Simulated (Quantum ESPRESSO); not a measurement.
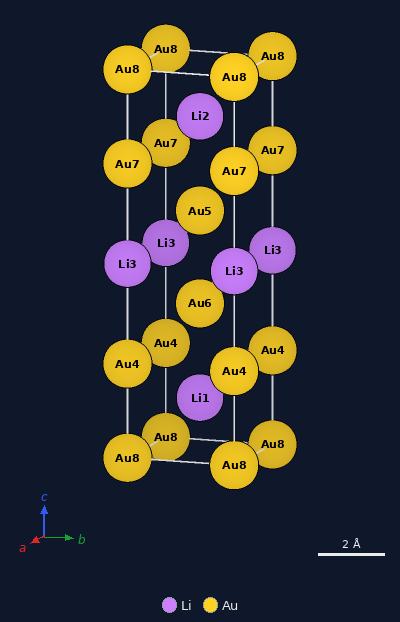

The structure (spheres-only view of the cell of the calculation, seen slightly off an axis; atoms are numbered from 1 in the order of the input). An atom can appear more than once, as a periodic image.

# Projected density-of-states run of Li3Au5 (part 1 of 2)

- system: Li3Au5 (8 atoms in the cell)
- method: Kohn-Sham DFT of a periodic cell, PBE, GBRV 1.5 PBE, no spin polarisation (Quantum ESPRESSO 7.5)

The structure was made by swapping elements on the sites of another compound; it need not be a known phase.

Log:
```
This program is part of the open-source Quantum ESPRESSO suite
     for quantum simulation of materials; please cite
         "P. Giannozzi et al., J. Phys.:Condens. Matter 21 395502 (2009);
         "P. Giannozzi et al., J. Phys.:Condens. Matter 29 465901 (2017);
         "P. Giannozzi et al., J. Chem. Phys. 152 154105 (2020);
          URL
     in publications or presentations arising from this work. More details at

     Message from routine setup:
     using ibrav=0 with symmetry is DISCOURAGED, use correct ibrav instead

     G-vector sticks info
     --------------------
     sticks:   dense  smooth     PW     G-vecs:    dense   smooth      PW
     Sum        1201     593    185               110257    38905    6541

     Using Slab Decomposition

     bravais-lattice index     =            0
     lattice parameter (alat)  =       6.4911  a.u.
     unit-cell volume          =     955.2219 (a.u.)^3
     number of atoms/cell      =            8
     number of atomic types    =            2
     number of electrons       =        64.00
     number of Kohn-Sham states=           43
     kinetic-energy cutoff     =      45.0000  Ry
     charge density cutoff     =     360.0000  Ry
     scf convergence threshold =      1.6E-09
     mixing beta               =       0.5000
     number of iterations used =            8  plain     mixing
     Exchange-correlation= SLA  PW   PBE  PBE
                           (   1   4   3   4   0   0   0)

     celldm(1)=   6.491108  celldm(2)=   0.000000  celldm(3)=   0.000000
     celldm(4)=   0.000000  celldm(5)=   0.000000  celldm(6)=   0.000000

     crystal axes: (cart. coord. in units of alat)
               a(1) = (   1.000000   0.000000   0.000000 )
               a(2) = (   0.000000   1.000000   0.000000 )
               a(3) = (   0.000000   0.000000   3.492592 )

     reciprocal axes: (cart. coord. in units 2 pi/alat)
               b(1) = (  1.000000  0.000000  0.000000 )
               b(2) = (  0.000000  1.000000  0.000000 )
               b(3) = (  0.000000  0.000000  0.286320 )

     PseudoPot. # 1 for Li read from file:
     li_pbe_v1.4.uspp.F.UPF
     Pseudo is Ultrasoft, Zval =  3.0
     Generated by new atomic code, or converted to UPF format
     Using radial grid of  751 points,  5 beta functions with:
                l(1) =   0
                l(2) =   0
                l(3) =   0
                l(4) =   1
                l(5) =   1
     Q(r) pseudized with 10 coefficients,  rinner =    1.150   1.150   1.150

     PseudoPot. # 2 for Au read from file:
     au_pbe_v1.uspp.F.UPF
     Pseudo is Ultrasoft + core correction, Zval = 11.0
     Generated by new atomic code, or converted to UPF format
     Using radial grid of  985 points,  7 beta functions with:
                l(1) =   0
                l(2) =   0
                l(3) =   1
                l(4) =   1
                l(5) =   2
                l(6) =   2
                l(7) =   3
     Q(r) pseudized with  6 coefficients,  rinner =    1.900   1.900   1.900
                                                       1.900   1.900   1.900
                                                       1.900

     atomic species   valence    mass     pseudopotential
     Li                3.00     6.94000     Li( 1.00)
     Au               11.00   196.96660     Au( 1.00)

     16 Sym. Ops., with inversion, found

   Cartesian axes

     site n.     atom                  positions (alat units)
         1        Li     tau(   1) = (   0.5000000   0.5000000   0.4814344  )
         2        Li     tau(   2) = (   0.5000000   0.5000000   3.0111572  )
         3        Li     tau(   3) = (   0.0000000   0.0000000   1.7462958  )
         4        Au     tau(   4) = (   0.0000000   0.0000000   0.8463728  )
         5        Au     tau(   5) = (   0.5000000   0.5000000   2.1640420  )
         6        Au     tau(   6) = (   0.5000000   0.5000000   1.3285496  )
         7        Au     tau(   7) = (   0.0000000   0.0000000   2.6462188  )
         8        Au     tau(   8) = (   0.0000000   0.0000000   0.0000000  )

     number of k points=    30  Fermi-Dirac smearing, width (Ry)=  0.0147
                       cart. coord. in units 2pi/alat
        k(    1) = (   0.0000000   0.0000000   0.0000000), wk =   0.0104167
        k(    2) = (   0.0000000   0.0000000   0.0954401), wk =   0.0208333
        k(    3) = (   0.0000000   0.1250000   0.0000000), wk =   0.0416667
        k(    4) = (   0.0000000   0.1250000   0.0954401), wk =   0.0833333
        k(    5) = (   0.0000000   0.2500000   0.0000000), wk =   0.0416667
        k(    6) = (   0.0000000   0.2500000   0.0954401), wk =   0.0833333
        k(    7) = (   0.0000000   0.3750000   0.0000000), wk =   0.0416667
        k(    8) = (   0.0000000   0.3750000   0.0954401), wk =   0.0833333
        k(    9) = (   0.0000000  -0.5000000   0.0000000), wk =   0.0208333
        k(   10) = (   0.0000000  -0.5000000   0.0954401), wk =   0.0416667
        k(   11) = (   0.1250000   0.1250000   0.0000000), wk =   0.0416667
        k(   12) = (   0.1250000   0.1250000   0.0954401), wk =   0.0833333
        k(   13) = (   0.1250000   0.2500000   0.0000000), wk =   0.0833333
        k(   14) = (   0.1250000   0.2500000   0.0954401), wk =   0.1666667
        k(   15) = (   0.1250000   0.3750000   0.0000000), wk =   0.0833333
        k(   16) = (   0.1250000   0.3750000   0.0954401), wk =   0.1666667
        k(   17) = (   0.1250000  -0.5000000   0.0000000), wk =   0.0416667
        k(   18) = (   0.1250000  -0.5000000   0.0954401), wk =   0.0833333
        k(   19) = (   0.2500000   0.2500000   0.0000000), wk =   0.0416667
        k(   20) = (   0.2500000   0.2500000   0.0954401), wk =   0.0833333
        k(   21) = (   0.2500000   0.3750000   0.0000000), wk =   0.0833333
        k(   22) = (   0.2500000   0.3750000   0.0954401), wk =   0.1666667
        k(   23) = (   0.2500000  -0.5000000   0.0000000), wk =   0.0416667
        k(   24) = (   0.2500000  -0.5000000   0.0954401), wk =   0.0833333
        k(   25) = (   0.3750000   0.3750000   0.0000000), wk =   0.0416667
        k(   26) = (   0.3750000   0.3750000   0.0954401), wk =   0.0833333
        k(   27) = (   0.3750000  -0.5000000   0.0000000), wk =   0.0416667
        k(   28) = (   0.3750000  -0.5000000   0.0954401), wk =   0.0833333
        k(   29) = (  -0.5000000  -0.5000000   0.0000000), wk =   0.0104167
        k(   30) = (  -0.5000000  -0.5000000   0.0954401), wk =   0.0208333

     Dense  grid:   110257 G-vectors     FFT dimensions: (  40,  40, 144)

     Smooth grid:    38905 G-vectors     FFT dimensions: (  27,  27, 100)

     Check: negative core charge=   -0.000002

     Initial potential from superposition of free atoms

     starting charge      62.6472, renormalised to      64.0000
     Starting wfcs are   60 randomized atomic wfcs

     Self-consistent Calculation

     iteration #  1     ecut=    45.00 Ry     beta= 0.50
     Davidson diagonalization with overlap
     ethr =  1.00E-02,  avg # of iterations =  2.6

     total energy              =    -615.41415550 Ry
     estimated scf accuracy    <       5.65089590 Ry

     iteration #  2     ecut=    45.00 Ry     beta= 0.50
     Davidson diagonalization with overlap
     ethr =  8.83E-03,  avg # of iterations =  7.1

     total energy              =    -607.70102329 Ry
     estimated scf accuracy    <     204.91971667 Ry

     iteration #  3     ecut=    45.00 Ry     beta= 0.50
     Davidson diagonalization with overlap
     ethr =  8.83E-03,  avg # of iterations =  5.5

     total energy              =    -618.40326753 Ry
     estimated scf accuracy    <       1.25724958 Ry

     iteration #  4     ecut=    45.00 Ry     beta= 0.50
     Davidson diagonalization with overlap
     ethr =  1.96E-03,  avg # of iterations =  2.8

     total energy              =    -618.56377141 Ry
     estimated scf accuracy    <       0.11250640 Ry

     iteration #  5     ecut=    45.00 Ry     beta= 0.50
     Davidson diagonalization with overlap
     ethr =  1.76E-04,  avg # of iterations =  7.3

     total energy              =    -618.59454975 Ry
     estimated scf accuracy    <       0.05380919 Ry

     iteration #  6     ecut=    45.00 Ry     beta= 0.50
     Davidson diagonalization with overlap
     ethr =  8.41E-05,  avg # of iterations =  1.8

     total energy              =    -618.59505396 Ry
     estimated scf accuracy    <       0.01361394 Ry

     iteration #  7     ecut=    45.00 Ry     beta= 0.50
     Davidson diagonalization with overlap
     ethr =  2.13E-05,  avg # of iterations =  5.4

     total energy              =    -618.59574097 Ry
     estimated scf accuracy    <       0.00205767 Ry

     iteration #  8     ecut=    45.00 Ry     beta= 0.50
     Davidson diagonalization with overlap
     ethr =  3.22E-06,  avg # of iterations =  6.5

     total energy              =    -618.59609021 Ry
     estimated scf accuracy    <       0.00010117 Ry

     iteration #  9     ecut=    45.00 Ry     beta= 0.50
     Davidson diagonalization with overlap
     ethr =  1.58E-07,  avg # of iterations =  5.3

     total energy              =    -618.59616011 Ry
     estimated scf accuracy    <       0.00002626 Ry

     iteration # 10     ecut=    45.00 Ry     beta= 0.50
     Davidson diagonalization with overlap
     ethr =  4.10E-08,  avg # of iterations =  2.3

     total energy              =    -618.59616345 Ry
     estimated scf accuracy    <       0.00000473 Ry

     iteration # 11     ecut=    45.00 Ry     beta= 0.50
     Davidson diagonalization with overlap
     ethr =  7.39E-09,  avg # of iterations =  4.0

     total energy              =    -618.59616508 Ry
     estimated scf accuracy    <       0.00000027 Ry

     iteration # 12     ecut=    45.00 Ry     beta= 0.50
     Davidson diagonalization with overlap
     ethr =  4.28E-10,  avg # of iterations =  5.3

     total energy              =    -618.59616525 Ry
     estimated scf accuracy    <       0.00000013 Ry

     iteration # 13     ecut=    45.00 Ry     beta= 0.50
     Davidson diagonalization with overlap
     ethr =  2.01E-10,  avg # of iterations =  3.8

     total energy              =    -618.59616529 Ry
     estimated scf accuracy    <       0.00000007 Ry

     iteration # 14     ecut=    45.00 Ry     beta= 0.50
     Davidson diagonalization with overlap
     ethr =  1.12E-10,  avg # of iterations =  2.0

     total energy              =    -618.59616530 Ry
     estimated scf accuracy    <          3.5E-09 Ry

     iteration # 15     ecut=    45.00 Ry     beta= 0.50
     Davidson diagonalization with overlap
     ethr =  5.45E-12,  avg # of iterations =  4.2

     End of self-consistent calculation

          k = 0.0000 0.0000 0.0000 (  4841 PWs)   bands (ev):

   -36.4048 -36.4035 -36.2738   1.8495   2.4715   3.6487   4.0817   4.1940
     4.2956   4.3379   4.8831   5.1540   5.1865   5.1865   5.2873   5.2873
     5.3613   5.5349   5.5776   5.7932   5.9124   6.0892   6.0892   6.1843
     6.2173   6.2173   6.3740   6.8481   6.8695   6.8695   6.9044   8.5346
     8.7118  13.8736  13.9588  14.7017  14.7017  16.4029  16.4029  16.8491
    16.8491  18.5188  19.6270

          k = 0.0000 0.0000 0.0954 (  4848 PWs)   bands (ev):

   -36.4048 -36.4035 -36.2738   1.9266   2.3091   3.8038   4.1122   4.2005
     4.2737   4.2870   4.9535   5.1252   5.1252   5.1606   5.3262   5.4195
     5.4195   5.5365   5.5758   5.7748   5.8384   5.8384   5.9261   6.1541
     6.3749   6.4928   6.4928   6.7720   6.7720   6.8441   6.9077   7.7078
    10.0939  11.9584  14.9339  14.9339  15.6079  15.6079  15.9247  17.6990
    17.8773  17.8773  19.2817

          k = 0.0000 0.1250 0.0000 (  4838 PWs)   bands (ev):

   -36.4046 -36.4033 -36.2735   2.0521   2.6802   3.7785   4.1125   4.3040
     4.3186   4.4923   4.8962   5.0398   5.1520   5.1707   5.2303   5.2493
     5.3748   5.4720   5.6144   5.7560   5.9128   6.0712   6.0781   6.2662
     6.2739   6.2974   6.3608   6.7885   6.8487   6.9046   6.9358   8.6255
     8.7671  13.4810  14.0733  14.0782  14.9190  15.1075  15.6694  16.7574
    17.0861  18.2792  18.5206

          k = 0.0000 0.1250 0.0954 (  4850 PWs)   bands (ev):

   -36.4046 -36.4033 -36.2735   2.1313   2.5093   3.9516   4.1352   4.2771
     4.3234   4.4413   4.9245   4.9844   5.1084   5.2356   5.3019   5.3126
     5.3898   5.4731   5.5757   5.6740   5.9326   5.9418   5.9637   6.3001
     6.3156   6.4801   6.5270   6.7548   6.7708   6.8673   6.9212   7.6917
    10.2066  12.0626  13.7879  14.3593  15.3289  15.9018  15.9617  16.4066
    17.4564  18.0573  18.0881

          k = 0.0000 0.2500 0.0000 (  4856 PWs)   bands (ev):

   -36.4039 -36.4027 -36.2729   2.5910   3.2191   3.8957   4.1639   4.2518
     4.7203   4.9089   4.9129   4.9934   5.0132   5.0168   5.1300   5.1588
     5.2767   5.5031   5.9334   5.9845   6.0493   6.0726   6.0784   6.1238
     6.2924   6.4166   6.5311   6.7260   6.7911   6.9352   7.0485   8.8545
     8.8969  11.4933  12.5585  12.7567  14.5420  14.8362  16.2119  16.7357
    16.9156  17.7169  17.7463

          k = 0.0000 0.2500 0.0954 (  4849 PWs)   bands (ev):

   -36.4039 -36.4027 -36.2729   2.6748   3.0213   4.0208   4.2055   4.2852
     4.6259   4.8396   4.9264   5.0135   5.0136   5.0868   5.0901   5.1995
     5.2933   5.5647   5.8462   5.8571   6.0015   6.0724   6.1094   6.1301
     6.4247   6.5483   6.6893   6.7191   6.7773   6.9223   7.0193   7.6912
    10.3665  11.5902  11.9100  12.6541  13.6217  15.8817  16.4004  16.8742
    16.9378  17.7799  18.6075

          k = 0.0000 0.3750 0.0000 (  4860 PWs)   bands (ev):

   -36.4033 -36.4021 -36.2723   3.2168   3.7618   3.7824   4.1467   4.2949
     4.6782   4.8545   5.0042   5.0060   5.0062   5.0408   5.1005   5.3576
     5.3863   5.8433   5.9654   6.0400   6.1101   6.2245   6.3900   6.5779
     6.5793   6.6111   6.7655   6.8063   6.9149   7.0014   7.1063   8.7918
     8.9668   9.7090  10.4972  10.7702  13.6711  14.5300  16.4278  17.0649
    17.7927  18.7382  18.8604

          k = 0.0000 0.3750 0.0954 (  4870 PWs)   bands (ev):

   -36.4033 -36.4021 -36.2723   3.2917   3.5267   3.8803   4.1651   4.4215
     4.6169   4.8571   4.9558   4.9938   5.0434   5.0494   5.1163   5.2215
     5.5456   5.7625   5.9736   6.0105   6.0502   6.2902   6.4553   6.4835
     6.5683   6.6328   6.8230   6.9124   6.9830   7.0904   7.1013   7.9538
     9.4525   9.9561  10.3313  11.0419  12.9771  15.3006  15.7647  17.6977
    17.9162  18.3426  18.3549

          k = 0.0000-0.5000 0.0000 (  4858 PWs)   bands (ev):

   -36.4030 -36.4018 -36.2720   3.5664   3.6430   3.9574   4.0801   4.3255
     4.6607   4.7994   4.9332   4.9704   5.0139   5.0779   5.0978   5.4447
     5.6367   5.8405   5.9039   6.0423   6.2972   6.3476   6.4608   6.5963
     6.7654   6.7836   7.0548   7.0998   7.3809   7.4822   7.8859   7.9958
     8.0376   8.8489   9.8850   9.9514  12.9623  14.1517  17.0428  17.8441
    18.0972  18.1207  19.4867

          k = 0.0000-0.5000 0.0954 (  4872 PWs)   bands (ev):

   -36.4030 -36.4018 -36.2720   3.6063   3.6307   3.8366   4.1336   4.4598
     4.5853   4.8036   4.8924   5.0068   5.0201   5.0954   5.1030   5.3296
     5.6597   5.9122   5.9372   6.0144   6.3054   6.3442   6.3839   6.5868
     6.7711   6.8460   7.0113   7.1039   7.4145   7.5680   7.6296   7.8146
     8.4473   9.1944   9.5344   9.7121  13.3926  14.3123  16.0203  16.9267
    19.3382  19.3854  19.8134

          k = 0.1250 0.1250 0.0000 (  4850 PWs)   bands (ev):

   -36.4043 -36.4030 -36.2733   2.2559   2.8894   3.9036   4.2364   4.3495
     4.4366   4.5229   4.9046   4.9791   5.0855   5.1049   5.1888   5.2882
     5.3057   5.3758   5.7062   5.7659   5.9123   5.9664   6.1152   6.2139
     6.3296   6.3454   6.4064   6.7568   6.8919   6.9228   6.9236   8.7678
     8.8649  13.7451  13.8155  14.2728  14.4044  15.0767  15.3677  15.6431
    15.9650  18.4022  18.8624

          k = 0.1250 0.1250 0.0954 (  4845 PWs)   bands (ev):

   -36.4043 -36.4030 -36.2733   2.3370   2.7101   4.0894   4.2630   4.3541
     4.4306   4.4561   4.8221   5.0396   5.0559   5.0942   5.2297   5.3327
     5.3778   5.4560   5.5877   5.6520   5.8815   5.9416   6.0460   6.2210
     6.3807   6.5437   6.5693   6.7412   6.8365   6.8601   6.9256   7.7253
    10.3618  12.2105  13.9666  14.2600  14.5889  14.7282  15.8697  16.5888
    16.5965  17.8590  17.8955
```

Time and hardware: the Quantum ESPRESSO run behind this (8 atoms in its input) took 8 min (wall time) on one thread of Intel Xeon Platinum 8488C (Sapphire Rapids). The host was shared with other jobs, which can slow a run.
